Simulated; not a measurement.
# MoPd: a trial structure relaxed, part 2 of 2

Aim: relax MoPd from this start, structure listed in a database for this formula (P-6m2, No. 187), and see where it ends.

DFT r2SCAN, scalar-relativistic, plane waves, PAW. Earlier steps stand in the parts before.

## Step 4: Full relaxation

input.yaml

```yaml
crystal:
  lattice:
    - [2.7414494049, 0.0, 0.0]
    - [-1.3707247024, 2.3741648278, 0.0]
    - [0.0, 0.0, 4.6150037907]
  atoms:
    - { symbol: Mo, position: [0.6666666667, 0.3333333333, 0.5] }
    - { symbol: Pd, position: [0.3333333333, 0.6666666667, 0.0] }
basis:
  ecutwfc: 500
kpoints:
  mp_grid: { grid: [24, 24, 12] }
hamiltonian:
  xc: r2scan
scf:
  occupations: { method: gaussian, width: 0.1 }
output:
  forces: true
  stress: true
  eigenvalues: true
relax:
  adjacent_minimum: "off"
  f_tol: 0.01
  max_steps: 80
  cell: { stress_tol: 0.05 }
```

Launch:

```sh
$ dft run input.yaml --threads 1 --pin off --max-ram 2560MiB --backend cpu --events-out ev --progress --plain --runs-dir out
```

The program printed:

```text
Warning: RAYON_NUM_THREADS=1 ignored (pool sized by the plan → 1); use --threads N
[... 10 set-up lines as earlier in the session ...]
Crystal: 2 atoms, lattice volume = 30.037 Å³
Basis set: ecut = 500 eV, 749 PW (Γ), exchange–correlation on 80×80×144 points (64 copies of the dense FFT grid, shifted against one another)
Bands: 20, of which v1, the nominal top of the filled ones, is band 16 counted from 1 (15 counted from 0)
[... 2 set-up lines as earlier in the session ...]
k-points: 427 of 6912 (time reversal used)
[... 10 set-up lines as earlier in the session ...]
SCF iter   1: F=—  HF=-11953.179337 eV  |F-HF|=—  |Δ(HF+E_count)|=         —  Δρ=2.29e-2  dr2=2.94e-1  dr2_τ=3.52e-2  ethr=1.77e-3  ⟨swp⟩=5.1  Hψ=36466  notcnv=0
preconditioner: auto → Kerker (q_TF=auto, 2.757 Å⁻¹)  [metal: Δε(μ)=0.009 eV  Ē_g=6.385 eV  σ=0.100 eV  W_gap=0.05  n_scr=10 (ndim 8)  ℏωp=27.1 eV  f_vac=0.000  D(μ)=1.32/eV (n_scr^D=10)]
SCF iter   2: F=—  HF=-11953.175495 eV  |F-HF|=—  |Δ(HF+E_count)|=   3.84e-3  Δρ=1.10e-2  dr2=2.05e-2  dr2_τ=1.09e-2  ethr=9.19e-4  ⟨swp⟩=2.0  Hψ=13498  notcnv=0  defer=47
SCF iter   3: F=—  HF=-11953.174866 eV  |F-HF|=—  |Δ(HF+E_count)|=   6.29e-4  Δρ=4.73e-3  dr2=4.72e-3  dr2_τ=1.35e-4  ethr=6.42e-5  ⟨swp⟩=2.3  Hψ=12289  notcnv=0  defer=47
SCF iter   4: F=—  HF=-11953.175066 eV  |F-HF|=—  |Δ(HF+E_count)|=   2.00e-4  Δρ=1.25e-3  dr2=2.39e-4  dr2_τ=1.17e-5  ethr=1.47e-5  ⟨swp⟩=2.3  Hψ=14531  notcnv=0  defer=47
SCF iter   5: F=—  HF=-11953.175165 eV  |F-HF|=—  |Δ(HF+E_count)|=   9.88e-5  Δρ=2.43e-4  dr2=2.14e-5  dr2_τ=1.13e-6  ethr=7.47e-7  ⟨swp⟩=2.1  Hψ=12095  notcnv=0  defer=47
SCF iter   6: F=—  HF=-11953.175170 eV  |F-HF|=—  |Δ(HF+E_count)|=   4.62e-6  Δρ=5.80e-5  dr2=1.84e-6  dr2_τ=4.75e-8  ethr=6.67e-8  ⟨swp⟩=2.2  Hψ=12645  notcnv=0  defer=47
SCF iter   7: F=-11953.175170 eV  HF=-11953.175170 eV  |F-HF|=1.60e-8  |Δ(HF+E_count)|=   3.31e-7  Δρ=1.09e-5  dr2=3.54e-8  dr2_τ=1.18e-9  ethr=3.13e-10  ⟨swp⟩=3.7  Hψ=35271  notcnv=0
SCF 1 converged in 7 iterations: F = -11953.175170 eV  dr2 = 3.54e-8
relax step   1: F+E_penalty+E_count = -11953.17516990 eV  Δ(F+E_penalty+E_count) = +0.000e0 eV  max|allowed force component| = 2.544e-17 eV/Å  Δτ_max = 0.0000 Å  P = +0.237 GPa  Ω = 30.037 Å³  (7 SCF iters, dr2 threshold 1.00e-7 eV, accepted)
Crystal: 2 atoms, lattice volume = 30.014 Å³
[... 2 set-up lines as earlier in the session ...]
iter 1 solved again at ethr=3.17e-5 eV; its pass at ethr=3.10e-3 eV (dr2=1.02e-2 eV) is discarded
SCF iter   1: F=—  HF=-11953.151323 eV  |F-HF|=—  |Δ(HF+E_count)|=         —  Δρ=4.99e-3  dr2=1.02e-2  dr2_τ=2.65e-2  ethr=3.17e-5  ⟨swp⟩=1.0  Hψ=44540  notcnv=0
preconditioner: auto → none  [metal: Δε(μ)=0.006 eV  Ē_g=6.241 eV  σ=0.100 eV  W_gap=0.03  n_scr=8 (ndim 8)  ℏωp=27.1 eV  f_vac=0.000  D(μ)=1.57/eV (n_scr^D=22)]
SCF iter   2: F=—  HF=-11953.189562 eV  |F-HF|=—  |Δ(HF+E_count)|=   3.82e-2  Δρ=1.15e-2  dr2=8.58e-2  dr2_τ=4.71e-3  ethr=3.17e-5  ⟨swp⟩=2.0  Hψ=16158  notcnv=0  recentre
SCF iter   3: F=—  HF=-11953.179512 eV  |F-HF|=—  |Δ(HF+E_count)|=   1.00e-2  Δρ=1.76e-3  dr2=7.41e-4  dr2_τ=3.11e-5  ethr=3.17e-5  ⟨swp⟩=2.1  Hψ=14235  notcnv=0
SCF iter   4: F=—  HF=-11953.179546 eV  |F-HF|=—  |Δ(HF+E_count)|=   3.41e-5  Δρ=8.66e-4  dr2=8.92e-5  dr2_τ=1.02e-5  ethr=2.32e-6  ⟨swp⟩=1.0  Hψ=10248  notcnv=0
SCF iter   5: F=—  HF=-11953.179607 eV  |F-HF|=—  |Δ(HF+E_count)|=   6.10e-5  Δρ=1.95e-4  dr2=5.08e-6  dr2_τ=5.28e-7  ethr=2.79e-7  ⟨swp⟩=2.0  Hψ=14434  notcnv=0
SCF iter   6: F=—  HF=-11953.179610 eV  |F-HF|=—  |Δ(HF+E_count)|=   3.11e-6  Δρ=4.03e-5  dr2=3.81e-7  dr2_τ=3.81e-8  ethr=1.59e-8  ⟨swp⟩=2.2  Hψ=12672  notcnv=0
SCF iter   7: F=-11953.179610 eV  HF=-11953.179610 eV  |F-HF|=2.21e-9  |Δ(HF+E_count)|=   8.52e-8  Δρ=2.43e-5  dr2=1.26e-7  dr2_τ=7.39e-9  ethr=6.25e-10  ⟨swp⟩=4.8  Hψ=31241  notcnv=0
SCF 2 converged in 7 iterations: F = -11953.179610 eV  dr2 = 1.26e-7
relax step   2: F+E_penalty+E_count = -11953.17961044 eV  Δ(F+E_penalty+E_count) = -4.441e-3 eV  max|allowed force component| = 1.156e-17 eV/Å  Δτ_max = 0.0000 Å  P = +0.247 GPa  Ω = 30.014 Å³  energy of the carried Pulay correction = +9.289e-5 eV  (7 SCF iters, dr2 threshold 2.00e-7 eV, accepted)
Crystal: 2 atoms, lattice volume = 30.071 Å³
iter 1 solved again at ethr=8.28e-6 eV; its pass at ethr=3.10e-3 eV (dr2=2.65e-3 eV) is discarded
SCF iter   1: F=—  HF=-11953.177647 eV  |F-HF|=—  |Δ(HF+E_count)|=         —  Δρ=2.34e-3  dr2=2.78e-3  dr2_τ=3.84e-3  ethr=8.28e-6  ⟨swp⟩=1.6  Hψ=43610  notcnv=0
preconditioner: auto → Kerker (q_TF=auto, 2.757 Å⁻¹)  [metal: Δε(μ)=0.012 eV  Ē_g=6.257 eV  σ=0.100 eV  W_gap=0.07  n_scr=10 (ndim 8)  ℏωp=27.1 eV  f_vac=0.000  D(μ)=1.47/eV (n_scr^D=22)]
SCF iter   2: F=—  HF=-11953.181714 eV  |F-HF|=—  |Δ(HF+E_count)|=   4.07e-3  Δρ=1.21e-3  dr2=4.29e-4  dr2_τ=1.45e-4  ethr=8.28e-6  ⟨swp⟩=2.0  Hψ=13642  notcnv=0
SCF iter   3: F=—  HF=-11953.181700 eV  |F-HF|=—  |Δ(HF+E_count)|=   1.45e-5  Δρ=4.64e-4  dr2=2.96e-5  dr2_τ=2.01e-6  ethr=1.34e-6  ⟨swp⟩=1.1  Hψ=9031  notcnv=0
SCF iter   4: F=—  HF=-11953.181714 eV  |F-HF|=—  |Δ(HF+E_count)|=   1.46e-5  Δρ=9.98e-5  dr2=2.88e-6  dr2_τ=6.66e-7  ethr=9.25e-8  ⟨swp⟩=2.0  Hψ=14546  notcnv=0
SCF iter   5: F=—  HF=-11953.181715 eV  |F-HF|=—  |Δ(HF+E_count)|=   6.91e-7  Δρ=3.44e-5  dr2=3.39e-7  dr2_τ=2.11e-8  ethr=9.00e-9  ⟨swp⟩=2.0  Hψ=12977  notcnv=0
SCF iter   6: F=-11953.181715 eV  HF=-11953.181715 eV  |F-HF|=4.71e-8  |Δ(HF+E_count)|=   9.36e-8  Δρ=1.48e-5  dr2=9.10e-8  dr2_τ=3.17e-9  ethr=6.25e-10  ⟨swp⟩=4.1  Hψ=27769  notcnv=0
SCF 3 converged in 6 iterations: F = -11953.181715 eV  dr2 = 9.10e-8
relax step   3: F+E_penalty+E_count = -11953.18171486 eV  Δ(F+E_penalty+E_count) = -2.104e-3 eV  max|allowed force component| = 1.966e-17 eV/Å  Δτ_max = 0.0000 Å  P = -0.200 GPa  Ω = 30.071 Å³  energy of the carried Pulay correction = +4.741e-6 eV  (6 SCF iters, dr2 threshold 2.00e-7 eV, accepted)
Crystal: 2 atoms, lattice volume = 30.036 Å³
iter 1 solved again at ethr=3.40e-7 eV; its pass at ethr=3.10e-3 eV (dr2=1.09e-4 eV) is discarded
SCF iter   1: F=—  HF=-11953.181703 eV  |F-HF|=—  |Δ(HF+E_count)|=         —  Δρ=4.21e-4  dr2=1.15e-4  dr2_τ=5.40e-5  ethr=3.40e-7  ⟨swp⟩=1.0  Hψ=35835  notcnv=0
preconditioner: auto → Kerker (q_TF=auto, 2.757 Å⁻¹)  [metal: Δε(μ)=0.003 eV  Ē_g=6.252 eV  σ=0.100 eV  W_gap=0.02  n_scr=10 (ndim 8)  ℏωp=27.1 eV  f_vac=0.000  D(μ)=1.49/eV (n_scr^D=22)]
SCF iter   2: F=—  HF=-11953.181769 eV  |F-HF|=—  |Δ(HF+E_count)|=   6.56e-5  Δρ=2.47e-4  dr2=1.67e-5  dr2_τ=5.69e-6  ethr=3.40e-7  ⟨swp⟩=2.2  Hψ=11710  notcnv=0
SCF iter   3: F=—  HF=-11953.181767 eV  |F-HF|=—  |Δ(HF+E_count)|=   1.31e-6  Δρ=7.39e-5  dr2=1.71e-6  dr2_τ=8.70e-8  ethr=5.22e-8  ⟨swp⟩=2.0  Hψ=13124  notcnv=0
SCF iter   4: F=—  HF=-11953.181767 eV  |F-HF|=—  |Δ(HF+E_count)|=   3.89e-8  Δρ=4.80e-5  dr2=8.50e-7  dr2_τ=4.67e-8  ethr=5.35e-9  ⟨swp⟩=2.0  Hψ=15359  notcnv=0
SCF iter   5: F=-11953.181767 eV  HF=-11953.181767 eV  |F-HF|=3.25e-8  |Δ(HF+E_count)|=   1.10e-7  Δρ=1.04e-5  dr2=4.64e-8  dr2_τ=2.78e-9  ethr=4.09e-10  ⟨swp⟩=2.7  Hψ=30917  notcnv=0
SCF 4 converged in 5 iterations: F = -11953.181767 eV  dr2 = 4.64e-8
relax step   4: F+E_penalty+E_count = -11953.18176731 eV  Δ(F+E_penalty+E_count) = -5.245e-5 eV  max|allowed force component| = 1.272e-17 eV/Å  Δτ_max = 0.0000 Å  P = +0.075 GPa  Ω = 30.036 Å³  energy of the carried Pulay correction = +4.333e-5 eV  (5 SCF iters, dr2 threshold 1.31e-7 eV, accepted)
Crystal: 2 atoms, lattice volume = 30.046 Å³
iter 1 solved again at ethr=1.77e-8 eV; its pass at ethr=3.10e-3 eV (dr2=5.67e-6 eV) is discarded
SCF iter   1: F=—  HF=-11953.181754 eV  |F-HF|=—  |Δ(HF+E_count)|=         —  Δρ=9.59e-5  dr2=6.01e-6  dr2_τ=4.21e-6  ethr=1.77e-8  ⟨swp⟩=2.2  Hψ=41742  notcnv=0
SCF iter   2: F=—  HF=-11953.181760 eV  |F-HF|=—  |Δ(HF+E_count)|=   5.42e-6  Δρ=5.90e-5  dr2=9.27e-7  dr2_τ=2.98e-7  ethr=1.77e-8  ⟨swp⟩=2.2  Hψ=12164  notcnv=0
SCF iter   3: F=—  HF=-11953.181760 eV  |F-HF|=—  |Δ(HF+E_count)|=   8.53e-8  Δρ=1.84e-5  dr2=1.08e-7  dr2_τ=5.83e-9  ethr=2.90e-9  ⟨swp⟩=2.2  Hψ=13792  notcnv=0
SCF iter   4: F=—  HF=-11953.181760 eV  |F-HF|=—  |Δ(HF+E_count)|=   4.40e-9  Δρ=1.09e-5  dr2=4.13e-8  dr2_τ=2.41e-9  ethr=5.60e-11  ⟨swp⟩=5.0  Hψ=32428  notcnv=0
SCF iter   5: F=-11953.181760 eV  HF=-11953.181760 eV  |F-HF|=2.95e-9  |Δ(HF+E_count)|=   5.85e-9  Δρ=2.92e-6  dr2=3.90e-9  dr2_τ=1.52e-10  ethr=5.60e-11  ⟨swp⟩=4.0  Hψ=27257  notcnv=0
SCF 5 converged in 5 iterations: F = -11953.181760 eV  dr2 = 3.90e-9
relax step   5: F+E_penalty+E_count = -11953.18175953 eV  Δ(F+E_penalty+E_count) = +7.787e-6 eV  max|allowed force component| = 1.850e-17 eV/Å  Δτ_max = 0.0000 Å  P = +0.000 GPa  Ω = 30.046 Å³  energy of the carried Pulay correction = +3.318e-5 eV  (5 SCF iters, dr2 threshold 1.79e-8 eV, accepted)
Basis set: ecut = 500 eV, 749 PW (Γ), exchange–correlation on 96×96×144 points (64 copies of the dense FFT grid, shifted against one another)
[... 1 set-up line as earlier in the session ...]
iter 1 solved again at ethr=1.46e-8 eV; its pass at ethr=3.10e-3 eV (dr2=4.68e-6 eV) is discarded
SCF iter   1: F=—  HF=-11953.181742 eV  |F-HF|=—  |Δ(HF+E_count)|=         —  Δρ=8.83e-5  dr2=1.67e-7  dr2_τ=1.16e-6  ethr=1.46e-8  ⟨swp⟩=4.1  Hψ=63068  notcnv=0
preconditioner: auto → Kerker (q_TF=auto, 2.757 Å⁻¹)  [metal: Δε(μ)=0.003 eV  Ē_g=6.251 eV  σ=0.100 eV  W_gap=0.02  n_scr=10 (ndim 8)  ℏωp=27.1 eV  f_vac=0.000  D(μ)=1.49/eV (n_scr^D=22)]
SCF iter   2: F=—  HF=-11953.181746 eV  |F-HF|=—  |Δ(HF+E_count)|=   4.03e-6  Δρ=4.45e-5  dr2=3.82e-8  dr2_τ=1.52e-7  ethr=5.21e-10  ⟨swp⟩=2.1  Hψ=12160  notcnv=0
SCF iter   3: F=—  HF=-11953.181748 eV  |F-HF|=—  |Δ(HF+E_count)|=   1.65e-6  Δρ=3.72e-6  dr2=2.10e-9  dr2_τ=7.19e-10  ethr=1.19e-10  ⟨swp⟩=2.0  Hψ=14564  notcnv=0
SCF iter   4: F=—  HF=-11953.181748 eV  |F-HF|=—  |Δ(HF+E_count)|=   3.84e-9  Δρ=1.70e-6  dr2=5.03e-10  dr2_τ=1.52e-10  ethr=6.57e-12  ⟨swp⟩=2.0  Hψ=11721  notcnv=0
SCF iter   5: F=—  HF=-11953.181748 eV  |F-HF|=—  |Δ(HF+E_count)|=  4.44e-10  Δρ=6.39e-7  dr2=7.94e-11  dr2_τ=1.46e-11  ethr=1.57e-12  ⟨swp⟩=2.3  Hψ=12321  notcnv=0
SCF iter   6: F=-11953.181748 eV  HF=-11953.181748 eV  |F-HF|=1.82e-12  |Δ(HF+E_count)|=  9.64e-11  Δρ=1.51e-7  dr2=6.22e-12  dr2_τ=6.82e-13  ethr=1.00e-12  ⟨swp⟩=5.3  Hψ=34587  notcnv=0
SCF 6 converged in 6 iterations: F = -11953.181748 eV  dr2 = 6.22e-12
relax step   6: F+E_penalty+E_count = -11953.18174796 eV  Δ(F+E_penalty+E_count) = +1.157e-5 eV  max|allowed force component| = 1.388e-17 eV/Å  Δτ_max = 0.0000 Å  P = -0.002 GPa  Ω = 30.046 Å³  stress off target by 1.26e-2 GPa  SCF on the basis re-selected at this cell (its energy is not comparable with the rows above)  (6 SCF iters)
basis re-selected at this cell: Δ(F+E_penalty+E_count) = +1.157e-5 eV, ΔP = -0.002 GPa vs the last step (what re-selecting the basis moved, of the pressure what is left beyond the Pulay correction that the steps carried, after the strain that the cell walked since its last selection, with what the two solves' SCF thresholds leave and, on support functions, any second-order correction that the steps lacked; it is no measure of the basis error at this ecutwfc). The dense FFT grid was sized anew with the basis: this SCF ran on 24×24×36 points, the steps before it on 20×20×36, so part of this shift can come from that change (see relax.cell in the input reference). This SCF's stress stands 1.26e-2 GPa from its target on what of the cell is left free (relax.cell.stress_tol is 5.00e-2 GPa) and its largest allowed force component is 1.39e-17 eV/Å (relax.f_tol is 1.00e-2 eV/Å): within both
SCF converged after 6 iterations
Free energy (F): -11953.181748 eV
Harris-Foulkes:  -11953.181748 eV  (|F-HF|=1.82e-12)
Internal energy: -11953.174302 eV  (E = F + TS)
E sigma→0 (E₀):  -11953.178025 eV
Entropy (-TS):   -0.007446 eV (-3.723 meV/atom)
Fermi energy:    20.912624 eV
--- Per-component energies (eV) ---
  E_band       = -215.158317
  E_kinetic    = 954.945349
  E_local      = -2615.119460  (includes V_loc(G=0)·N_el)
  E_nonlocal   = 358.869377
  E_hartree    = 1016.314522
  E_xc         = -339.183105
  E_vxc        = -489.860289  (∫ρ·V_xc dr)
  E_paw        = -6988.460167  (= ΣΔE_a)
  E_vpaw       = -491.045014  (= ΣTr[D̂ρ^β])
  E_aug_tail   = 0.000111  (compensation charges beyond the density's cutoff)
  E_vtau       = 34.422466  (kinetic-family band-sum trace: ∫τ·v_τ [+ j·A + Jᵃ·Aᵃ] dr)
  E_ewald      = -4339.867637
  E_core_change = -0.673290  (= ΣΔE_core)
  E_smearing   = -0.007446  (= −TS)
  E_closure    = -0.000000  (closes the sum)
  Σ components = -11953.181748   (vs F -11953.181748, Δ=0.00e0)
--- Forces (eV/Å), atoms counted from 1 ---
  atom   1  Mo     0.00000000    -0.00000000    -0.00000000
  atom   2  Pd     0.00000000     0.00000000     0.00000000
  max |Σ_I F_I| component: 3.24e-17 eV/Å
--- Stress (GPa, compression-positive) ---
        0.003695      -0.000000       0.000000
       -0.000000       0.003695       0.000000
        0.000000       0.000000      -0.012569
  P = ⅓ Tr σ = -0.0017 GPa (-0.017 kbar)
--- Band table (eV; the first three rows and the last of 427) ---
  k-point 0: bands = ["-66.4595", "-42.1290", "-31.4970", "-31.0922", "-31.0922", "-15.5501", "-14.6797", "-14.6797", "13.0703", "14.9304", "17.4748", "17.4748", "18.1733", "18.5846", "18.5846", "20.2968", "20.2968", "21.5656", "23.4349", "23.4349"]
  k-point 1: bands = ["-66.4595", "-42.1291", "-31.4964", "-31.0921", "-31.0921", "-15.5519", "-14.6797", "-14.6797", "13.1417", "14.9484", "17.4667", "17.4667", "18.1334", "18.5706", "18.5706", "20.3297", "20.3297", "21.3483", "23.4357", "23.4357"]
  k-point 2: bands = ["-66.4595", "-42.1295", "-31.4948", "-31.0921", "-31.0921", "-15.5570", "-14.6798", "-14.6798", "13.3507", "14.9987", "17.4458", "17.4458", "18.0144", "18.5310", "18.5310", "20.4214", "20.4214", "20.7927", "23.4354", "23.4354"]
  k-point 426: bands = ["-66.4173", "-41.8839", "-31.4444", "-31.3213", "-31.3166", "-15.6052", "-15.6037", "-15.3292", "16.0959", "16.2556", "16.5414", "16.8295", "17.2718", "19.3883", "19.7770", "20.2736", "21.2438", "23.1502", "27.7162", "30.3773"]
--- Relaxed structure (5 steps of the walk, 5 accepted, 1 SCFs on fresh bases) ---
  F+E_penalty+E_count = -11953.18174796 eV   max|allowed force component| = 1.388e-17 eV/Å   (the final SCF, on the basis selected at the relaxed cell)
  cell:  # Å, volume = 30.0455 Å³
    - [2.758885661491101, -2.9051141829920922e-11, -3.0307200430060623e-19]
    - [-1.3794428307203916, 2.389265069002455, 1.515360021475409e-19]
    - [-5.101967033249419e-19, 2.668670386030765e-33, 4.558078631709788]
  atoms:
    - { symbol: Mo, position: [0.6666666666666666, 0.3333333333333332, 0.5] }
    - { symbol: Pd, position: [0.3333333333333333, 0.6666666666666666, -4.444424525009086e-35] }
```

Wall time 4.3 min (1 thread of Arm Neoverse V2, shared host); peak memory 0.7 GiB.

Relaxation path:

| step | E - E(step 1) (eV/cell) | largest force component (eV/Å) | pressure (GPa) | volume (Å³) |
| --- | --- | --- | --- | --- |
| 1 | 0.0000 | 0.0000 | 0.24 | 30.04 |
| 2 | -0.0044 | 0.0000 | 0.25 | 30.01 |
| 3 | -0.0065 | 0.0000 | -0.20 | 30.07 |
| 4 | -0.0066 | 0.0000 | 0.07 | 30.04 |
| 5 | -0.0066 | 0.0000 | 0.00 | 30.05 |
| 6 | -0.0066 | 0.0000 | 0.00 | 30.05 |

Step 1 is the start. Step 6 repeats the geometry before it on a plane-wave basis chosen anew for that cell, so its energy need not be comparable with the rows above.

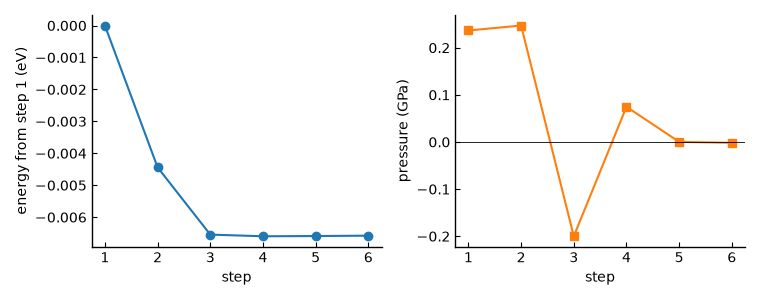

Energy and pressure along the relaxation.

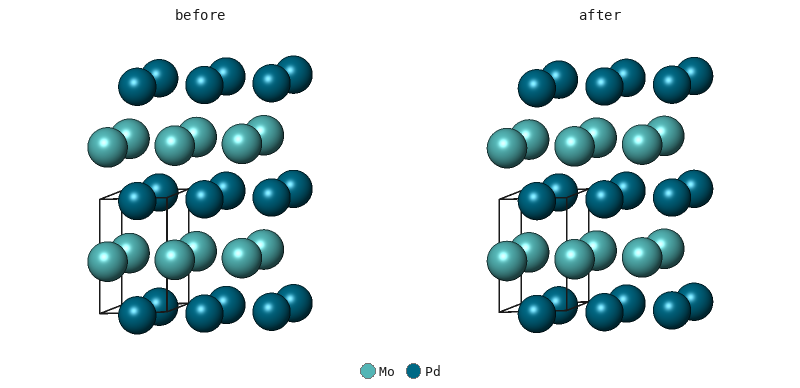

The structure before (left) and after (right) the relaxation, drawn at the same scale. The change is too small to see at this scale.

|  | before | after | change |
| --- | --- | --- | --- |
| a (Å) | 2.741 | 2.759 | +0.6 % |
| b (Å) | 2.741 | 2.759 | +0.6 % |
| c (Å) | 4.615 | 4.558 | -1.2 % |
| volume (Å³/atom) | 15.02 | 15.02 | 0.0 % |
| shortest distance (Å) | 2.741 | 2.759 | +0.6 % |
| space group (0.01 Å) | P-6m2 | P-6m2 | same |

The run keeps the 12 symmetry operations of the start, so it could not have lowered the symmetry.

## Step 5: Changing settings: basis.precision f64, eigensolver.kind davidson

input.yaml

```yaml
crystal:
  lattice:
    - [2.7588856615, 0.0, 0.0]
    - [-1.3794428307, 2.389265069, 0.0]
    - [0.0, 0.0, 4.5580786317]
  atoms:
    - { symbol: Mo, position: [0.6666666667, 0.3333333333, 0.5] }
    - { symbol: Pd, position: [0.3333333333, 0.6666666667, 0.0] }
basis:
  ecutwfc: 500
  precision: f64
kpoints:
  mp_grid: { grid: [24, 24, 12] }
hamiltonian:
  xc: r2scan
scf:
  occupations: { method: gaussian, width: 0.1 }
  eigensolver: { kind: davidson }
output:
  forces: true
  eigenvalues: true
  stress: true
```

Launch:

```sh
$ dft run input.yaml --threads 1 --pin off --max-ram 2560MiB --backend cpu --events-out ev --progress --plain --runs-dir out
```

The program printed, shortened:

```text
Warning: RAYON_NUM_THREADS=1 ignored (pool sized by the plan → 1); use --threads N
[...]
[... 4 set-up lines as earlier in the session ...]
[...]
Crystal: 2 atoms, lattice volume = 30.046 Å³
Basis set: ecut = 500 eV, 749 PW (Γ), exchange–correlation on 96×96×144 points (64 copies of the dense FFT grid, shifted against one another)
Bands: 20, of which v1, the nominal top of the filled ones, is band 16 counted from 1 (15 counted from 0)
[... 2 set-up lines as earlier in the session ...]
k-points: 427 of 6912 (time reversal used)
[...]
SCF iter   1: F=—  HF=-11953.184485 eV  |F-HF|=—  |Δ(HF+E_count)|=         —  Δρ=2.24e-2  dr2=2.75e-1  dr2_τ=3.51e-2  ethr=1.77e-3  ⟨swp⟩=6.1  Hψ=33385  notcnv=0
[...]
SCF iter   8: F=-11953.181748 eV  HF=-11953.181748 eV  |F-HF|=1.20e-10  |Δ(HF+E_count)|=   1.49e-8  Δρ=5.40e-6  dr2=8.23e-9  dr2_τ=3.78e-10  ethr=4.89e-10  ⟨swp⟩=3.0  Hψ=16889  notcnv=0
[...]
SCF converged after 8 iterations
Free energy (F): -11953.181748 eV
[...]
E sigma→0 (E₀):  -11953.178025 eV
Entropy (-TS):   -0.007446 eV (-3.723 meV/atom)
Fermi energy:    20.912626 eV
[...]
--- Forces (eV/Å), atoms counted from 1 ---
  atom   1  Mo    -0.00000000     0.00000000     0.00000000
  atom   2  Pd    -0.00000000    -0.00000000     0.00000000
[...]
--- Stress (GPa, compression-positive) ---
        0.003421       0.000000       0.000000
        0.000000       0.003421       0.000000
        0.000000       0.000000      -0.013013
  P = ⅓ Tr σ = -0.0021 GPa (-0.021 kbar)
--- Band table (eV; the first three rows and the last of 427) ---
  k-point 0: bands = ["-66.4594", "-42.1290", "-31.4969", "-31.0921", "-31.0921", "-15.5501", "-14.6797", "-14.6797", "13.0703", "14.9305", "17.4748", "17.4748", "18.1734", "18.5846", "18.5846", "20.2968", "20.2968", "21.5656", "23.4349", "23.4349"]
[...]
```

Wall time 60 s (1 thread of Arm Neoverse V2, shared host); peak memory 0.53 GiB.

| run | ending | energy change | pressure (GPa) | gap (eV) | force (eV/Å) | cycles | time |
| --- | --- | --- | --- | --- | --- | --- | --- |
| step 4 | converged | 0 | 0.0 | 0.00 | 0.00 | - | 4.3 min |
| variant | converged | 0.0 meV/atom | 0.0 | 0.00 | 0.00 | 8 | 60 s |

Same state: the changed arithmetic precision and solver leaves the energy within 0.5 meV/atom.

## Step 6: Results

The summary covers parts 1 to 2. Changes of volume or cell count from the first structure of part 1.

Formation energies count from the elements, computed with the same settings in runs not shown here.

```
                          quantity                                                                       value
                              cell  a = 2.759 Å, b = 2.759 Å, c = 4.558 Å, α = 90.00°, β = 90.00°, γ = 120.00°
                       space group                                                             P-6m2 (No. 187)
                            volume                                                               15.02 Å³/atom
                   gap on the mesh                                                                none (metal)
formation energy from the elements                                                              +0.086 eV/atom
```

**Reading.** The space group stayed P-6m2, and from the first guess the volume went from 15.43 to 15.02 Å³/atom. The formation energy of +0.09 eV/atom is positive, so the elements lie lower than this structure; another structure of the compound can lie lower.
